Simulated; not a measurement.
# C2H5BO2: single points with varied inputs, part 2 of 2

Gaussian basis; the settings change from run to run. Earlier steps stand in the parts before.

## 7. B3LYP5/def2-TZVPP

Set apart from the defaults: atoms shaken by 0.03 Å.

File in.yaml:

```yaml
crystal:
  periodic: [false, false, false]
  atoms:
    - {symbol: C, position_ang: [-0.010764, -0.872061, 1.538873]}
    - {symbol: C, position_ang: [0.852497, -0.682161, 0.576615]}
    - {symbol: O, position_ang: [0.799428, 0.265445, -0.364133]}
    - {symbol: B, position_ang: [-0.224354, 0.690719, -1.051820]}
    - {symbol: O, position_ang: [-0.135021, 1.731088, -1.866043]}
    - {symbol: H, position_ang: [0.102900, -1.631549, 2.311668]}
    - {symbol: H, position_ang: [-0.850428, -0.219782, 1.622132]}
    - {symbol: H, position_ang: [1.740587, -1.362744, 0.489251]}
    - {symbol: H, position_ang: [-1.290974, 0.072121, -0.910623]}
    - {symbol: H, position_ang: [-0.925068, 1.981889, -2.307207]}
basis:
  gaussian: {orbitals: def2-TZVPP}
hamiltonian: {xc: {name: B3LYP5}}
output: {forces: true}
```

Launch:

```console
> dft run in.yaml --threads 2 --pin off --events-out ev --progress --plain --max-ram 4352MiB
```

What it wrote, shortened:

```text
Functional definition: B3LYP5
  name "B3LYP5"
  cite "Stephens, Devlin, Chabalowski & Frisch, J. Phys. Chem. 98, 11623 (1994) doi:10.1021/j100096a001"
  cite "Becke, Phys. Rev. A 38, 3098 (1988) doi:10.1103/PhysRevA.38.3098"
  cite "Lee, Yang & Parr, Phys. Rev. B 37, 785 (1988) doi:10.1103/PhysRevB.37.785"
  cite "Vosko, Wilk & Nusair, Can. J. Phys. 58, 1200 (1980) doi:10.1139/p80-159"
[...]
1126 factors; their error is unknown
[...]
mean field -6926.73338292 eV, -254.5527567139 hartree, gradient 1.2e-5 eV, S^2 0.000000; 0 other end points of the search recorded, 0 dependent functions left out
[...]
reference -6926.73363882 eV, -254.5527661179 hartree; 19, 19 occupied and 206, 206 virtual orbitals, 1126 factors
Total energy: -6926.73363882 eV, -254.5527661179 hartree
Atom 0 at    -0.010764    -0.872061     1.538873 Å, force    -0.642942    -0.127497     1.060555 eV/Å
Atom 1 at     0.852497    -0.682161     0.576615 Å, force     1.787142    -1.892305     0.014193 eV/Å
Atom 2 at     0.799428     0.265445    -0.364133 Å, force     2.525585     0.205115     0.480865 eV/Å
Atom 3 at    -0.224354     0.690719    -1.051820 Å, force    -3.575201    -1.192317    -0.151909 eV/Å
Atom 4 at    -0.135021     1.731088    -1.866043 Å, force     1.417173     1.063221    -0.355226 eV/Å
Atom 5 at     0.102900    -1.631549     2.311668 Å, force     0.126994     0.133890    -0.432525 eV/Å
Atom 6 at    -0.850428    -0.219782     1.622132 Å, force    -0.540399     0.296188     0.174875 eV/Å
Atom 7 at     1.740587    -1.362744     0.489251 Å, force    -0.769719     0.886268    -0.099529 eV/Å
Atom 8 at    -1.290974     0.072121    -0.910623 Å, force     0.565080     0.476687    -0.232331 eV/Å
Atom 9 at    -0.925068     1.981889    -2.307207 Å, force    -0.893714     0.150751    -0.458968 eV/Å
Dipole moment:    -0.260003    -0.061463    -0.034940 e Å
```

It took 4.9 s on 2 threads of Arm Neoverse V2, shared host; peak memory 0.48 GiB.

Largest force 3.772 eV/Å, dipole 1.29 D.

## 8. PBE/def2-SVPD

This run has atoms shaken by 0.03 Å.

File in.yaml:

```yaml
crystal:
  periodic: [false, false, false]
  atoms:
    - {symbol: C, position_ang: [-0.001645, -0.802053, 1.532663]}
    - {symbol: C, position_ang: [0.906129, -0.754455, 0.573097]}
    - {symbol: O, position_ang: [0.841404, 0.281101, -0.384115]}
    - {symbol: B, position_ang: [-0.326102, 0.686619, -1.057761]}
    - {symbol: O, position_ang: [-0.198921, 1.739947, -1.807414]}
    - {symbol: H, position_ang: [0.082194, -1.625614, 2.223386]}
    - {symbol: H, position_ang: [-0.858342, -0.217103, 1.653449]}
    - {symbol: H, position_ang: [1.763864, -1.314095, 0.452533]}
    - {symbol: H, position_ang: [-1.294782, 0.084047, -0.895967]}
    - {symbol: H, position_ang: [-0.973410, 1.933339, -2.259056]}
basis:
  gaussian: {orbitals: def2-SVPD}
hamiltonian: {xc: {name: PBE}}
output: {forces: true}
```

The command is unchanged.

What it wrote, shortened:

```text
Functional definition: PBE
  name "PBE"
  cite "Perdew, Burke & Ernzerhof, Phys. Rev. Lett. 77, 3865 (1996) doi:10.1103/PhysRevLett.77.3865"
  parent pbe
[...]
1187 factors; their error is unknown
[...]
mean field -6914.08432693 eV, -254.0879124799 hartree, gradient 7.0e-5 eV, S^2 0.000000; 0 other end points of the search recorded, 0 dependent functions left out
[...]
reference -6914.08437460 eV, -254.0879142318 hartree; 19, 19 occupied and 127, 127 virtual orbitals, 1187 factors
Total energy: -6914.08437460 eV, -254.0879142318 hartree
Atom 0 at    -0.001645    -0.802053     1.532663 Å, force     0.985591    -2.050373     0.688029 eV/Å
Atom 1 at     0.906129    -0.754455     0.573097 Å, force    -2.297472     3.666763    -1.423285 eV/Å
Atom 2 at     0.841404     0.281101    -0.384115 Å, force    -0.153822    -0.517664    -0.205234 eV/Å
Atom 3 at    -0.326102     0.686619    -1.057761 Å, force     2.148975    -2.119572     2.429411 eV/Å
Atom 4 at    -0.198921     1.739947    -1.807414 Å, force     2.582217     1.668132    -0.325516 eV/Å
Atom 5 at     0.082194    -1.625614     2.223386 Å, force     0.110304    -0.542213     0.664644 eV/Å
Atom 6 at    -0.858342    -0.217103     1.653449 Å, force    -1.477120     1.462867    -0.071273 eV/Å
Atom 7 at     1.763864    -1.314095     0.452533 Å, force     2.128161    -1.700402    -0.142744 eV/Å
Atom 8 at    -1.294782     0.084047    -0.895967 Å, force    -1.433850    -0.802433     0.071743 eV/Å
Atom 9 at    -0.973410     1.933339    -2.259056 Å, force    -2.592984     0.934895    -1.685775 eV/Å
Dipole moment:    -0.354720    -0.092151    -0.071634 e Å
```

Wall time 2.2 s (2 threads of Arm Neoverse V2, shared host).

Largest force 4.555 eV/Å, dipole 1.79 D.

## 9. SPW92/aug-cc-pVTZ

Options: finite nuclei, the search for lower states set to light.

File in.yaml:

```yaml
crystal:
  periodic: [false, false, false]
  atoms:
    - {symbol: C, position_ang: [-0.012215, -0.855403, 1.534387]}
    - {symbol: C, position_ang: [0.880094, -0.704351, 0.568639]}
    - {symbol: O, position_ang: [0.862004, 0.265667, -0.381783]}
    - {symbol: B, position_ang: [-0.263922, 0.663800, -1.036584]}
    - {symbol: O, position_ang: [-0.136860, 1.752990, -1.830372]}
    - {symbol: H, position_ang: [0.108647, -1.657924, 2.248893]}
    - {symbol: H, position_ang: [-0.864055, -0.195438, 1.641759]}
    - {symbol: H, position_ang: [1.750485, -1.345995, 0.477350]}
    - {symbol: H, position_ang: [-1.294169, 0.060359, -0.923060]}
    - {symbol: H, position_ang: [-0.947010, 1.965195, -2.296130]}
basis:
  gaussian: {orbitals: aug-cc-pVTZ, nuclear_model: gaussian}
hamiltonian: {xc: {name: SPW92}}
scf: {lower_state_search: light}
output: {forces: true}
```

Same command.

What it wrote, shortened:

```text
Functional definition: SPW92
  name "SPW92"
  cite "Dirac, Proc. Camb. Phil. Soc. 26, 376 (1930) doi:10.1017/S0305004100016108"
  cite "Slater, Phys. Rev. 81, 385 (1951) doi:10.1103/PhysRev.81.385"
  cite "Perdew & Wang, Phys. Rev. B 45, 13244 (1992) doi:10.1103/PhysRevB.45.13244"
[...]
1387 factors; their error is unknown
[...]
mean field -6873.44779003 eV, -252.5945472934 hartree, gradient 2.7e-5 eV, S^2 0.000000; 0 other end points of the search recorded, 0 dependent functions left out
[...]
reference -6873.44785160 eV, -252.5945495560 hartree; 19, 19 occupied and 326, 326 virtual orbitals, 1387 factors
Total energy: -6873.44785160 eV, -252.5945495560 hartree
Atom 0 at    -0.012215    -0.855403     1.534387 Å, force     0.132237     0.055631    -0.210088 eV/Å
Atom 1 at     0.880094    -0.704351     0.568639 Å, force    -0.191737     0.280198    -0.122460 eV/Å
Atom 2 at     0.862004     0.265667    -0.381783 Å, force    -0.109885    -0.053363     0.037867 eV/Å
Atom 3 at    -0.263922     0.663800    -1.036584 Å, force     0.226399     0.127241     0.015095 eV/Å
Atom 4 at    -0.136860     1.752990    -1.830372 Å, force     0.532377    -0.222614     0.374505 eV/Å
Atom 5 at     0.108647    -1.657924     2.248893 Å, force     0.049501    -0.245076     0.207357 eV/Å
Atom 6 at    -0.864055    -0.195438     1.641759 Å, force    -0.261089     0.228772     0.005856 eV/Å
Atom 7 at     1.750485    -1.345995     0.477350 Å, force     0.291738    -0.201831    -0.034928 eV/Å
Atom 8 at    -1.294169     0.060359    -0.923060 Å, force    -0.154749    -0.120235     0.039572 eV/Å
Atom 9 at    -0.947010     1.965195    -2.296130 Å, force    -0.514791     0.151278    -0.312775 eV/Å
Dipole moment:    -0.321051    -0.093706    -0.046625 e Å
```

It took 4.6 s on 2 threads of Arm Neoverse V2, shared host; peak memory 0.5 GiB.

Largest force 0.688 eV/Å, dipole 1.62 D.

## 10. B97M-V/ANO-RCC-VTZP

This run has unrestricted orbitals, coordinates scaled by 1.12, a point charge of 0.50 e beside it.

File in.yaml:

```yaml
crystal:
  periodic: [false, false, false]
  atoms:
    - {symbol: C, position_ang: [-0.013681, -0.958051, 1.718514]}
    - {symbol: C, position_ang: [0.985706, -0.788873, 0.636876]}
    - {symbol: O, position_ang: [0.965444, 0.297547, -0.427597]}
    - {symbol: B, position_ang: [-0.295593, 0.743456, -1.160974]}
    - {symbol: O, position_ang: [-0.153283, 1.963348, -2.050017]}
    - {symbol: H, position_ang: [0.121685, -1.856875, 2.518761]}
    - {symbol: H, position_ang: [-0.967741, -0.218890, 1.838770]}
    - {symbol: H, position_ang: [1.960544, -1.507515, 0.534632]}
    - {symbol: H, position_ang: [-1.449469, 0.067602, -1.033828]}
    - {symbol: H, position_ang: [-1.060651, 2.201018, -2.571666]}
basis:
  gaussian: {orbitals: ANO-RCC-VTZP, point_charges: [{charge: 0.50, position_ang: [6.351, -0.763, -0.913]}]}
magnetization: {spin_polarized: true, initial_magnetization: 0}
hamiltonian: {xc: {name: B97M-V}}
```

Same command.

What it wrote, shortened:

```text
Functional definition: B97M-V
  name "B97M-V"
  cite "Mardirossian & Head-Gordon, J. Chem. Phys. 142, 074111 (2015) doi:10.1063/1.4907719"
  cite "Becke, J. Chem. Phys. 107, 8554 (1997) doi:10.1063/1.475007"
  cite "Vydrov & Van Voorhis, J. Chem. Phys. 133, 244103 (2010) doi:10.1063/1.3521275"
  # Of w^i u^j: cxij and so on, Table III.
[...]
  gx(w, u) = cx00 + cx01*u + cx02*u^2 + (cx10 + cx11*u)*w
  gss(w, u) = css00 + css02*u^2 + css10*w + (css32*w^3 + css42*w^4)*u^2
  gos(w, u) = cos00 + cos01*u + cos03*u^3 + cos10*w + cos32*w^3*u^2
[...]
      + integral(e_c_pw_mod_opposite_spin*gos(b97_w_opposite, b97_u_opposite)) + vv10(b, c)
1409 factors; their error is unknown
[...]
mean field -6930.38053090 eV, -254.6867869300 hartree, gradient 5.7e-5 eV, S^2 0.000000; 1 other end points of the search recorded, 0 dependent functions left out
reference -6930.38063608 eV, -254.6867907952 hartree; 19, 19 occupied and 201, 201 virtual orbitals, 1409 factors
Total energy: -6930.38063608 eV, -254.6867907952 hartree
Relativity: scalar
```

Wall time 37 s (2 threads of Arm Neoverse V2, shared host); peak memory 0.57 GiB.

⟨S²⟩ 0.000.

## 11. The runs in one table

| level | charge | multiplicity | geometry | functions | energy (eV) | time |
| --- | --- | --- | --- | --- | --- | --- |
| BHLYP/def2-mTZVP | 0 | 1 | shaken | 120 | -6915.489 | 3.7 s |
| BLYP/def2-TZVPD | 0 | 1 | relaxed | 236 | -6928.885 | 2.1 s |
| rPW86-PBE/x2c-TZVPPall | 0 | 1 | shaken | 225 | -6916.461 | 7.5 s |
| B3LYP/def2-TZVP | 0 | 1 | shaken | 185 | -6928.769 | 2.8 s |
| RPBE/cc-pVDZ | 0 | 1 | shaken, point charge | 95 | -6928.776 | 1.1 s |
| B3LYP5/def2-TZVPP | 0 | 1 | shaken | 225 | -6926.734 | 4.9 s |
| PBE/def2-SVPD | 0 | 1 | shaken | 146 | -6914.084 | 2.2 s |
| SPW92/aug-cc-pVTZ | 0 | 1 | relaxed | 345 | -6873.448 | 4.6 s |
| B97M-V/ANO-RCC-VTZP | 0 | 1 | scaled, point charge | 220 | -6930.381 | 37 s |

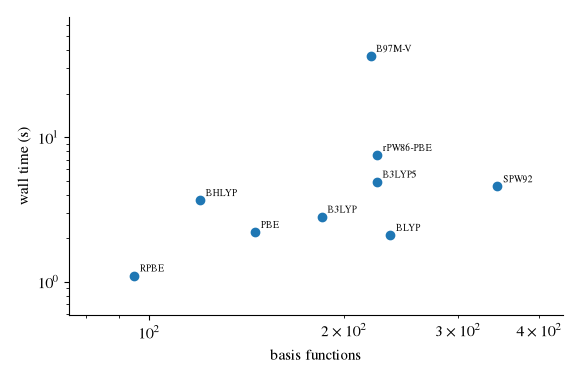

Wall time against the number of basis functions (shared host).

## 12. What came out

What follows sums up all 2 parts.

| quantity | value |
| --- | --- |
| runs | 9 |
| quickest | RPBE/cc-pVDZ, 1.1 s |
| slowest | B97M-V/ANO-RCC-VTZP, 37 s |
| spread of total energies, same state and geometry | 55.4 eV |

B97M-V/ANO-RCC-VTZP took 33 times as long as RPBE/cc-pVDZ. The jobs differ in tasks and options as well as level. The totals spread over 55 eV; they can't be compared across methods or bases. At the PBE0-D4/def2-TZVP geometry and in the same state, runs without warnings or point charges leave forces up to 0.69 eV/Å (SPW92/aug-cc-pVTZ), against 177.5 eV/Å where the atoms were moved.
